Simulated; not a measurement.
# AcSe$_{3}$: geometry relaxation

AcSe$_{3}$ (4 atoms in the cell), computed with DFT LDA, scalar-relativistic, plane waves, PAW, no spin polarisation.

The structure derives from a Materials Project entry. It belongs to a series of runs on one base structure; here: volume × 1.040.

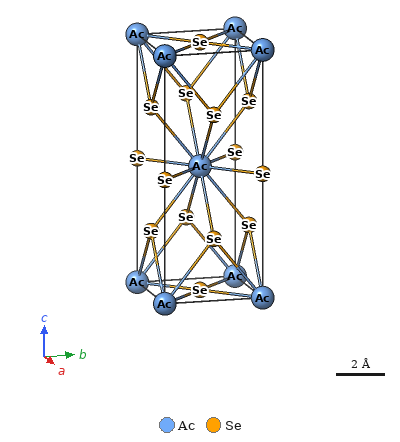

*The input geometry (ball-and-stick view of the cell 2 times as large as that of the calculation, set on its symmetry axes, seen slightly off an axis).*

The input:
```yaml
crystal:
  lattice:
    - [-2.1618748501, 2.1618748501, 5.4022371825]
    - [2.1618748501, -2.1618748501, 5.4022371825]
    - [2.1618748501, 2.1618748501, -5.4022371825]
  atoms:
    - { symbol: Ac, position: [0.0, 0.0, 0.0] }
    - { symbol: Se, position: [0.75, 0.25, 0.5] }
    - { symbol: Se, position: [0.25, 0.75, 0.5] }
    - { symbol: Se, position: [0.5, 0.5, 0.0] }
basis:
  ecutwfc: 600
  ecutrho_ratio: 5
kpoints:
  mp_grid: { grid: [10, 10, 10] }
hamiltonian:
  xc: lda
scf:
  occupations: { method: gaussian, width: 0.05 }
output:
  forces: true
  stress: true
  eigenvalues: true
  write_density: true
  write_potential: true
  elf: true
  volumetric_format: npy
relax:
  f_tol: 0.01
  max_steps: 40
  cell: { stress_tol: 0.1, fix: [volume] }
```

Hardware: 4 threads of Arm Neoverse N1, 16 GiB of memory available, shared host.

Launched with:
```bash
dft run input.yaml --threads 4 --pin off --max-ram 4096MiB --backend cpu --events-out ev --progress --plain --runs-dir out
```

The program's output:
```
Engine: dft, aarch64-unknown-linux-gnu
Pseudopotentials: kind: paw
Pseudopotential: Ac, paw, valence charge 21, recommended cutoff 590 eV (normal), Ac.paw
Pseudopotential: Se, paw, valence charge 16, recommended cutoff 420 eV (normal), Se.paw
Functional definition: SPW92
  exchange = slater_x
  correlation = pw_c
Crystal: 4 atoms, lattice volume = 100.994 Å³
Basis set: ecut = 600 eV, 3413 PW (Γ)
Bands: 42, of which v1, the nominal top of the filled ones, is band 35 counted from 1 (34 counted from 0)
Symmetry: 16 space group operations
Space group: I4/mmm (ITA 139), of the structure as read, at distance tolerance 4.7e-5 Å
k-points: 102 of 1000
Non-local potential: Ac, projectors of the file, l = 0: 3, l = 1: 3, l = 2: 3, l = 3: 3
Non-local potential: Se, projectors of the file, l = 0: 2, l = 1: 2, l = 2: 3, l = 3: 1
PAW form: soft (Blöchl's): semilocal exchange-correlation on the pseudo side does not see the compensation charge
PAW frozen core: Ac, regenerated for the run's functional, and the local potential with it (the file was generated under x = pbe(κ = 0.804, μ = 0.2195149727645171), c = pbe(β = 0.06672455060314922))
PAW frozen core: Se, regenerated for the run's functional, and the local potential with it (the file was generated under x = pbe(κ = 0.804, μ = 0.2195149727645171), c = pbe(β = 0.06672455060314922))
PAW one-centre angular grid: Ac, 590 points (default); XC on 64 Gauss nodes
PAW one-centre angular grid: Se, 590 points (default); XC on 64 Gauss nodes
Initial density: superposition of atomic densities (chi_scale 0.1, normalization cell, long waves kept (reshape's long-wave potential 0.01 eV rms))
Initial wavefunctions: pseudopotential atomic-orbital guess
Functional: x = slater, c = lda
SCF iter   1: F=—  HF=-31838.359347 eV  |F-HF|=—  |Δ(HF+E_count)|=         —  Δρ=1.16e-1  dr2=4.72e1  ethr=3.10e-3  ⟨swp⟩=11.3  Hψ=22528  notcnv=0
preconditioner: auto → Kerker (q_TF=auto, 2.560 Å⁻¹)  [metal: Δε(μ)=0.010 eV  Ē_g=6.009 eV  σ=0.050 eV  W_gap=0.11  n_scr=32 (ndim 8)  ℏωp=16.9 eV  f_vac=0.000  D(μ)=3.21/eV (n_scr^D=32)]
SCF iter   2: F=—  HF=-31832.031494 eV  |F-HF|=—  |Δ(HF+E_count)|=    6.33e0  Δρ=3.54e-2  dr2=4.75e0  ethr=3.10e-3  ⟨swp⟩=4.8  Hψ=10245  notcnv=0  defer=231
SCF iter   3: F=—  HF=-31830.982498 eV  |F-HF|=—  |Δ(HF+E_count)|=    1.05e0  Δρ=1.91e-2  dr2=1.49e0  ethr=3.10e-3  ⟨swp⟩=4.5  Hψ=7958  notcnv=0  defer=227
SCF iter   4: F=—  HF=-31830.578397 eV  |F-HF|=—  |Δ(HF+E_count)|=   4.04e-1  Δρ=7.68e-3  dr2=2.58e-1  ethr=2.16e-3  ⟨swp⟩=4.0  Hψ=6311  notcnv=0  defer=220
SCF iter   5: F=—  HF=-31830.499241 eV  |F-HF|=—  |Δ(HF+E_count)|=   7.92e-2  Δρ=3.71e-3  dr2=2.98e-2  ethr=3.75e-4  ⟨swp⟩=4.2  Hψ=6821  notcnv=0  defer=211
SCF iter   6: F=—  HF=-31830.487737 eV  |F-HF|=—  |Δ(HF+E_count)|=   1.15e-2  Δρ=1.01e-3  dr2=1.53e-3  ethr=4.32e-5  ⟨swp⟩=3.3  Hψ=7357  notcnv=0  defer=214
SCF iter   7: F=—  HF=-31830.487259 eV  |F-HF|=—  |Δ(HF+E_count)|=   4.78e-4  Δρ=3.79e-4  dr2=2.43e-4  ethr=2.22e-6  ⟨swp⟩=2.0  Hψ=6150  notcnv=0  defer=214
SCF iter   8: F=—  HF=-31830.487105 eV  |F-HF|=—  |Δ(HF+E_count)|=   1.54e-4  Δρ=1.81e-4  dr2=5.42e-5  ethr=3.52e-7  ⟨swp⟩=2.0  Hψ=7097  notcnv=0  defer=214
SCF iter   9: F=—  HF=-31830.487040 eV  |F-HF|=—  |Δ(HF+E_count)|=   6.47e-5  Δρ=3.63e-5  dr2=3.04e-6  ethr=7.85e-8  ⟨swp⟩=2.0  Hψ=5560  notcnv=0  defer=214
SCF iter  10: F=-31830.487039 eV  HF=-31830.487039 eV  |F-HF|=4.74e-8  |Δ(HF+E_count)|=   1.13e-6  Δρ=9.88e-6  dr2=9.59e-8  ethr=1.45e-10  ⟨swp⟩=16.8  Hψ=39597  notcnv=0
SCF 1 converged in 10 iterations: F = -31830.487039 eV  dr2 = 9.59e-8
  greatest PAW one-centre occupation: 1.000 electrons in one spin orbital (limit 2), on the Se atom at site 2 (counted from 0), in its partial waves of l = 2
relax step   1: F+E_penalty+E_count = -31830.48703903 eV  Δ(F+E_penalty+E_count) = +0.000e0 eV  max|allowed force component| = 1.518e-18 eV/Å  Δτ_max = 0.0000 Å  P = -3.962 GPa  Ω = 100.994 Å³  fix = [volume]  reactions: volume -3.962 GPa  (10 SCF iters, dr2 threshold 1.00e-7 eV, accepted)
Basis set: ecut = 600 eV, 3405 PW (Γ)
Initial density: handed on by an earlier stage of this run
Initial wavefunctions: those handed on with the density
iter 1 solved again at ethr=1.53e-6 eV; its pass at ethr=3.10e-3 eV (dr2=1.06e-3 eV) is discarded
SCF iter   1: F=—  HF=-31830.488553 eV  |F-HF|=—  |Δ(HF+E_count)|=         —  Δρ=6.63e-4  dr2=1.13e-3  ethr=1.53e-6  ⟨swp⟩=3.0  Hψ=23693  notcnv=0
preconditioner: auto → Kerker (q_TF=auto, 2.560 Å⁻¹)  [metal: Δε(μ)=0.033 eV  Ē_g=11.042 eV  σ=0.050 eV  W_gap=0.34  n_scr=32 (ndim 8)  ℏωp=19.2 eV  f_vac=0.000  D(μ)=1.92/eV (n_scr^D=10)]
SCF iter   2: F=—  HF=-31830.488364 eV  |F-HF|=—  |Δ(HF+E_count)|=   1.89e-4  Δρ=3.39e-4  dr2=3.67e-4  ethr=1.53e-6  ⟨swp⟩=1.7  Hψ=4419  notcnv=0
SCF iter   3: F=—  HF=-31830.488213 eV  |F-HF|=—  |Δ(HF+E_count)|=   1.51e-4  Δρ=1.21e-4  dr2=6.05e-5  ethr=5.31e-7  ⟨swp⟩=2.0  Hψ=5774  notcnv=0
SCF iter   4: F=—  HF=-31830.488195 eV  |F-HF|=—  |Δ(HF+E_count)|=   1.79e-5  Δρ=7.54e-5  dr2=1.12e-5  ethr=8.77e-8  ⟨swp⟩=2.0  Hψ=6242  notcnv=0
SCF iter   5: F=—  HF=-31830.488191 eV  |F-HF|=—  |Δ(HF+E_count)|=   3.86e-6  Δρ=1.92e-5  dr2=8.19e-7  ethr=1.63e-8  ⟨swp⟩=2.0  Hψ=5578  notcnv=0
SCF iter   6: F=-31830.488191 eV  HF=-31830.488191 eV  |F-HF|=2.89e-7  |Δ(HF+E_count)|=   1.16e-7  Δρ=8.43e-6  dr2=1.32e-7  ethr=5.80e-10  ⟨swp⟩=11.8  Hψ=39573  notcnv=0
SCF 2 converged in 6 iterations: F = -31830.488191 eV  dr2 = 1.32e-7
relax step   2: F+E_penalty+E_count = -31830.48819076 eV  Δ(F+E_penalty+E_count) = -1.152e-3 eV  max|allowed force component| = 2.168e-18 eV/Å  Δτ_max = 0.0000 Å  P = -3.810 GPa  Ω = 100.994 Å³  energy of the carried Pulay correction = +2.679e-7 eV  fix = [volume]  reactions: volume -3.810 GPa  (6 SCF iters, dr2 threshold 4.00e-7 eV, accepted)
Initial wavefunctions: pseudopotential atomic-orbital guess (no wavefunctions were taken with the density)
iter 1 solved again at ethr=1.89e-8 eV; its pass at ethr=3.10e-3 eV (dr2=1.30e-5 eV) is discarded
SCF iter   1: F=—  HF=-31830.488245 eV  |F-HF|=—  |Δ(HF+E_count)|=         —  Δρ=3.71e-5  dr2=1.47e-7  ethr=1.89e-8  ⟨swp⟩=4.5  Hψ=33987  notcnv=0
preconditioner: auto → Kerker (q_TF=auto, 2.560 Å⁻¹)  [metal: Δε(μ)=0.029 eV  Ē_g=11.040 eV  σ=0.050 eV  W_gap=0.30  n_scr=32 (ndim 8)  ℏωp=19.2 eV  f_vac=0.000  D(μ)=1.91/eV (n_scr^D=10)]
SCF iter   2: F=—  HF=-31830.488191 eV  |F-HF|=—  |Δ(HF+E_count)|=   5.34e-5  Δρ=1.90e-5  dr2=9.09e-8  ethr=2.12e-10  ⟨swp⟩=2.0  Hψ=7308  notcnv=0
SCF iter   3: F=—  HF=-31830.488192 eV  |F-HF|=—  |Δ(HF+E_count)|=   2.25e-7  Δρ=8.21e-6  dr2=5.08e-8  ethr=1.32e-10  ⟨swp⟩=1.0  Hψ=4284  notcnv=0
SCF iter   4: F=—  HF=-31830.488192 eV  |F-HF|=—  |Δ(HF+E_count)|=   1.75e-8  Δρ=3.98e-6  dr2=2.70e-9  ethr=7.36e-11  ⟨swp⟩=2.0  Hψ=5252  notcnv=0
SCF iter   5: F=—  HF=-31830.488192 eV  |F-HF|=—  |Δ(HF+E_count)|=   1.21e-8  Δρ=3.32e-7  dr2=3.15e-10  ethr=3.91e-12  ⟨swp⟩=2.0  Hψ=6269  notcnv=0
SCF iter   6: F=-31830.488192 eV  HF=-31830.488192 eV  |F-HF|=9.82e-11  |Δ(HF+E_count)|=  2.58e-10  Δρ=4.40e-7  dr2=4.74e-11  ethr=1.00e-12  ⟨swp⟩=8.0  Hψ=23092  notcnv=0
SCF 3 converged in 6 iterations: F = -31830.488192 eV  dr2 = 4.74e-11
relax step   3: F+E_penalty+E_count = -31830.48819164 eV  Δ(F+E_penalty+E_count) = -8.786e-7 eV  max|allowed force component| = 2.168e-18 eV/Å  Δτ_max = 0.0000 Å  P = -3.809 GPa  Ω = 100.994 Å³  fix = [volume]  reactions: volume -3.809 GPa  stress off target by 2.44e-2 GPa on what of the cell is left free  SCF on the basis re-selected at this cell (its energy is not comparable with the rows above)  (6 SCF iters)
```

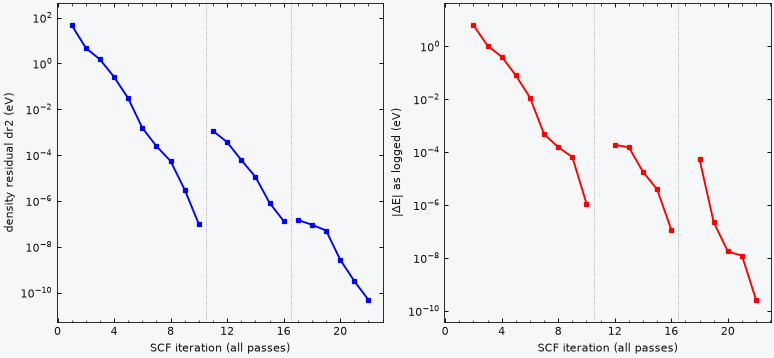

*Convergence of the self-consistent field: density residual dr2 and size of the energy change against the SCF iteration. The dotted lines part the SCF passes of the relaxation: geometry steps, rejected trials and re-solves on a re-selected basis.*

The passes take 10, 6 and 6 iterations.

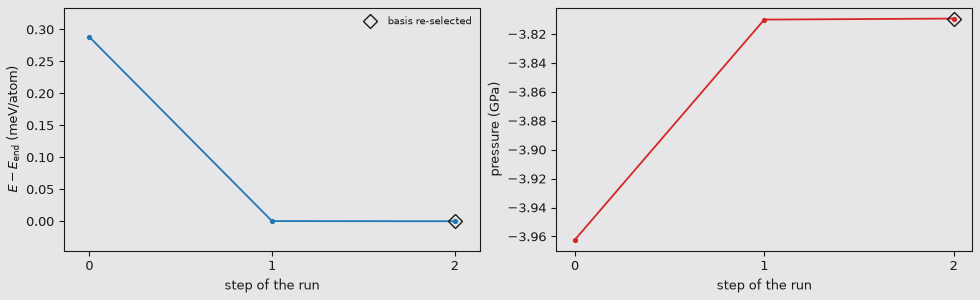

*Progress of the relaxation, step by step (the first geometry is step 0 here and step 1 in the log).*

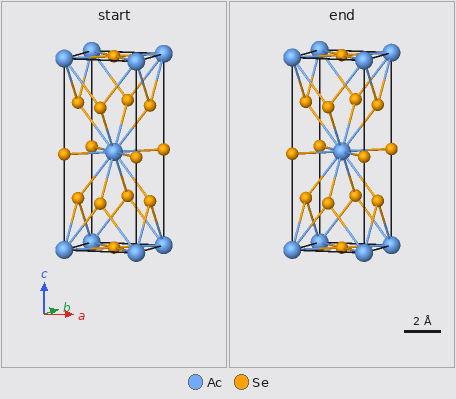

*Before (left) and after (right) the relaxation, at one scale (ball-and-stick view of the cell 2 times as large as that of the calculation, set on its symmetry axes, seen at an oblique angle).*

The atoms keep their places relative to the cell (all moves are under 0.005 Å). The drawn cell changes at constant volume: a = b 4.324 → 4.312 Å (−0.3 %), c 10.804 → 10.864 Å (+0.6 %). Among the contacts that change: Ac1–Se4 3.057 → 3.049 Å, Ac1–Se2 3.460 → 3.468 Å. The space group stays I4/mmm (No. 139). The energy falls by 0.3 meV per atom in 1 geometry step. All forces vanish by symmetry, so only the cell relaxes. The pressure goes from −3.96 to −3.81 GPa. A last SCF at the same geometry on a re-selected plane-wave basis shifts the energy by next to nothing (0.0 meV per atom). (Atoms are counted from 1 in the order of the input.)

```
basis re-selected at this cell: Δ(F+E_penalty+E_count) = -8.786e-7 eV, ΔP = +0.001 GPa vs the last step (what re-selecting the basis moved, of the pressure what is left beyond the Pulay correction that the steps carried, after the strain that the cell walked since its last selection, with what the two solves' SCF thresholds leave and, on support functions, any second-order correction that the steps lacked; it is no measure of the basis error at this ecutwfc). This SCF's stress stands 2.44e-2 GPa from its target on what of the cell is left free (relax.cell.stress_tol is 1.00e-1 GPa) and its largest allowed force component is 2.17e-18 eV/Å (relax.f_tol is 1.00e-2 eV/Å): within both
SCF converged after 6 iterations
Free energy (F): -31830.488192 eV
Harris-Foulkes:  -31830.488192 eV  (|F-HF|=9.82e-11)
Internal energy: -31830.485806 eV  (E = F + TS)
E sigma→0 (E₀):  -31830.486999 eV
Entropy (-TS):   -0.002385 eV (-0.596 meV/atom)
Fermi energy:    11.618372 eV
--- Per-component energies (eV) ---
  E_band       = -1639.070110
  E_kinetic    = 754.273877
  E_local      = -9614.988270  (includes V_loc(G=0)·N_el)
  E_nonlocal   = -1127.558814
  E_hartree    = 4336.236462
  E_xc         = -925.085501
  E_vxc        = -521.941849  (∫ρ·V_xc dr)
  E_paw        = -16779.116663  (= ΣΔE_a)
  E_vpaw       = 198.671545  (= ΣTr[D̂ρ^β])
  E_aug_tail   = 0.000683  (compensation charges beyond the density's cutoff)
  E_ewald      = -8481.259264
  E_core_change = 7.011684  (= ΣΔE_core)
  E_smearing   = -0.002385  (= −TS)
  E_closure    = -0.000000  (closes the sum)
  Σ components = -31830.488192   (vs F -31830.488192, Δ=0.00e0)
--- Forces (eV/Å), atoms counted from 1 ---
  atom   1  Ac    -0.00000000    -0.00000000     0.00000000
  atom   2  Se     0.00000000     0.00000000     0.00000000
  atom   3  Se     0.00000000     0.00000000     0.00000000
  atom   4  Se     0.00000000     0.00000000    -0.00000000
  max |Σ_I F_I| component: 8.67e-18 eV/Å
--- Stress (GPa, compression-positive) ---
       -3.821489       0.000000       0.000000
        0.000000      -3.821489       0.000000
        0.000000      -0.000000      -3.784913
  P = ⅓ Tr σ = -3.8093 GPa (-38.093 kbar)
--- Band table (eV; the first three rows and the last of 102) ---
  k-point 0: bands = ["-62.1916", "-62.1901", "-62.1901", "-62.1854", "-62.1743", "-36.4825", "-36.4795", "-36.4745", "-36.4673", "-36.3816", "-36.3816", "-36.3793", "-36.3793", "-36.3498", "-36.3444", "-35.5178", "-35.4961", "-35.4961", "-35.4485", "-35.4397", "-23.1893", "-2.9918", "-2.8506", "-2.8506", "-2.6343", "-0.5758", "0.4090", "7.4008", "7.7405", "7.7405", "9.3557", "9.9164", "9.9164", "11.9622", "12.9041", "12.9041", "14.4769", "14.4879", "14.7935", "15.5654", "16.4372", "16.4372"]
  k-point 1: bands = ["-62.1916", "-62.1901", "-62.1901", "-62.1854", "-62.1743", "-36.4818", "-36.4792", "-36.4747", "-36.4680", "-36.3816", "-36.3814", "-36.3795", "-36.3793", "-36.3495", "-36.3446", "-35.5178", "-35.4961", "-35.4961", "-35.4485", "-35.4397", "-23.1866", "-3.1919", "-2.9791", "-2.8940", "-2.2928", "-0.3708", "0.2312", "7.0948", "7.9735", "8.1883", "9.0704", "9.1417", "10.3700", "11.8588", "12.0119", "12.9786", "14.4056", "14.7323", "15.7861", "15.9155", "15.9759", "16.0667"]
  k-point 2: bands = ["-62.1915", "-62.1901", "-62.1901", "-62.1854", "-62.1744", "-36.4799", "-36.4786", "-36.4753", "-36.4699", "-36.3817", "-36.3807", "-36.3802", "-36.3792", "-36.3488", "-36.3453", "-35.5178", "-35.4961", "-35.4961", "-35.4486", "-35.4396", "-23.1794", "-3.4968", "-3.0053", "-2.9471", "-1.8531", "-0.1738", "-0.0730", "6.7373", "8.1724", "8.2314", "8.8243", "9.3815", "10.0263", "10.9389", "11.9428", "13.1860", "14.5365", "15.0296", "15.3971", "15.8358", "16.1850", "16.6397"]
  k-point 101: bands = ["-62.1916", "-62.1901", "-62.1901", "-62.1854", "-62.1743", "-36.4825", "-36.4795", "-36.4745", "-36.4673", "-36.3816", "-36.3816", "-36.3793", "-36.3793", "-36.3498", "-36.3444", "-35.5178", "-35.4961", "-35.4961", "-35.4485", "-35.4397", "-23.1889", "-3.6766", "-2.8597", "-2.8597", "-1.4009", "-1.0255", "0.3858", "7.8979", "7.8979", "8.0328", "10.0760", "10.2742", "10.2742", "10.4487", "11.9919", "12.5308", "12.5308", "14.4370", "14.4596", "14.4596", "14.9310", "15.4352"]
--- Relaxed structure (2 steps of the walk, 2 accepted, 1 SCFs on fresh bases) ---
  F+E_penalty+E_count = -31830.48819164 eV   max|allowed force component| = 2.168e-18 eV/Å   (the final SCF, on the basis selected at the relaxed cell)
  cell:  # Å, volume = 100.9938 Å³
    - [-2.155903055441848, 2.155903055441848, 5.432206741843406]
    - [2.155903055441848, -2.155903055441848, 5.432206741843406]
    - [2.155903055441848, 2.155903055441848, -5.432206741843406]
  atoms:
    - { symbol: Ac, position: [5.219888545986819e-37, -3.4799256973245457e-37, 1.739962848662273e-37] }
    - { symbol: Se, position: [0.7499999999999999, 0.25, 0.49999999999999994] }
    - { symbol: Se, position: [0.25, 0.7499999999999999, 0.49999999999999994] }
    - { symbol: Se, position: [0.49999999999999994, 0.49999999999999994, 1.739962848662273e-37] }
```

Trajectory as extended XYZ (Å, eV, eV/Å), 3 frames, from step=1 to step=3:
```
4
Lattice="-2.1619 2.1619 5.4022 2.1619 -2.1619 5.4022 2.1619 2.1619 -5.4022" Properties=species:S:1:pos:R:3:forces:R:3 step=1 energy=-31830.48704 pressure_GPa=-3.96
Ac    0.0000    0.0000    0.0000    0.0000   0.0000   0.0000
Se    0.0000    2.1619    2.7011    0.0000   0.0000   0.0000
Se    2.1619    0.0000    2.7011    0.0000   0.0000   0.0000
Se    0.0000    0.0000    5.4022    0.0000   0.0000   0.0000
4
Lattice="-2.1559 2.1559 5.4322 2.1559 -2.1559 5.4322 2.1559 2.1559 -5.4322" Properties=species:S:1:pos:R:3:forces:R:3 step=2 energy=-31830.48819 pressure_GPa=-3.81
Ac    0.0000    0.0000    0.0000    0.0000   0.0000   0.0000
Se    0.0000    2.1559    2.7161    0.0000   0.0000   0.0000
Se    2.1559    0.0000    2.7161    0.0000   0.0000   0.0000
Se    0.0000    0.0000    5.4322    0.0000   0.0000   0.0000
4
Lattice="-2.1559 2.1559 5.4322 2.1559 -2.1559 5.4322 2.1559 2.1559 -5.4322" Properties=species:S:1:pos:R:3:forces:R:3 step=3 energy=-31830.48819 pressure_GPa=-3.81
Ac    0.0000    0.0000    0.0000    0.0000   0.0000   0.0000
Se    0.0000    2.1559    2.7161    0.0000   0.0000   0.0000
Se    2.1559    0.0000    2.7161    0.0000   0.0000   0.0000
Se    0.0000    0.0000    5.4322    0.0000   0.0000   0.0000
```

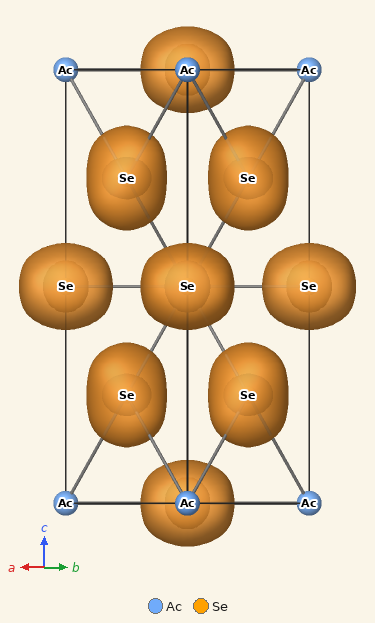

*Isosurface of the ELF at 0.7 (orange), seen along [110]. Core shells and regions of very low density are left out. Sticks mark near contacts. The outline is the cell set on symmetry axes.*

Profiles from the grid: Ac–Se (3.05 Å): the ELF peaks at about 0.80 in the valence shell of Se, 0.8 Å from its nucleus, and drops to about 0.25 between the two atoms; no shared pair; the contact is polar. Ac–Se (3.47 Å): the ELF is about 0.15 at the midpoint; no shared pair; the contact is polar. The fields are those of the smooth PAW valence density.

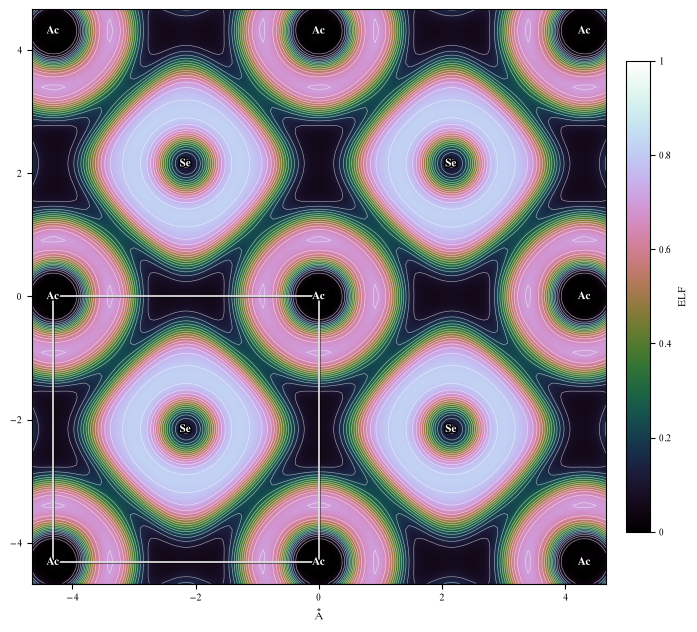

*ELF on the (001) plane of the conventional cell.*

The plane passes through Ac and Se nuclei. Ac–Se (3.05 Å): the ELF peaks at about 0.80 in the valence shell of Se, 0.8 Å from its nucleus, and drops to about 0.25 between the two atoms; no shared pair; the contact is polar. The strong features right at Ac lie inside the PAW spheres (semicore, d or f shells) and say nothing about bonding.

Summary:

| quantity | value |
| --- | --- |
| outcome | converged |
| space group (tolerance 0.01 Å) | I4/mmm (139) |
| electrons treated | 69 |
| free energy | −31830.4882 eV |
| Fermi energy | 11.618 eV |
| gap on the k-point mesh | none (metallic) |
| pressure | −3.81 GPa |
| final volume | 100.99 Å³ |
| largest force (length of the vector) at the end | under 0.001 eV/Å |
| final cell | a = 6.229 Å, b = 6.229 Å, c = 6.229 Å, α = 139.50°, β = 139.50°, γ = 58.61° |
| wall time | 75 s (CPU time 5 min) |
| peak memory | 1 GiB |

Remarks:

Spin–orbit coupling is left out, which matters for Ac.
